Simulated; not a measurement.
# Density of states of Ge₂Sb₂Te₅ by PBE and LDA

Ge₂Sb₂Te₅ in the trigonal space group P3̄m1, a = 4.294 Å and c = 17.101 Å. The same cell was run with PBE and LDA. Each set counts from its own valence-band top. Curves are smoothed (Gaussian, σ = 0.1 eV).

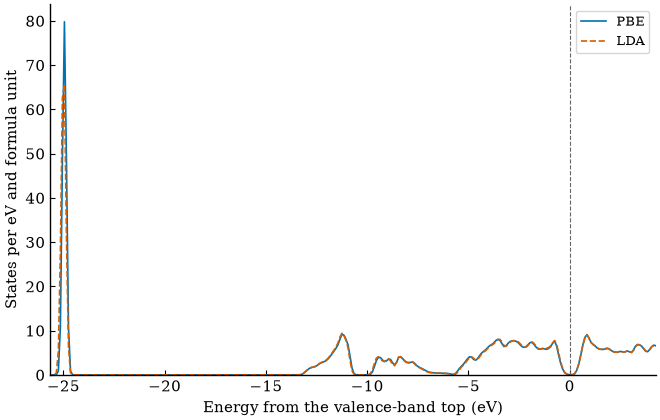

Means are taken over the group of filled bands that holds most of a shell.

| level | gap (eV) | mean energy of filled Ge 3d (eV) | mean energy of filled Te 5p (eV) |
| --- | --- | --- | --- |
| PBE | 0.28 | −24.95 | −2.59 |
| LDA | 0.29 | −24.99 | −2.55 |

The gaps agree to within 0.03 eV. The mean energies in the table differ by less than 0.1 eV.

The run has no spin–orbit coupling, which matters for Te and Sb. Whether Ge₂Sb₂Te₅ takes this structure at room conditions isn't tested here.

Values given without a source come from calculations.

What the underlying runs cost (SCF, bands and DOS, Ge2Sb2Te5, 9 atoms, k-mesh 6×6×2, cutoff 420 eV, dense mesh 12×12×4), all on 4 threads of Arm Neoverse V2, shared host:

| level | wall time |
| --- | --- |
| PBE | 60 s |
| LDA | 58 s |
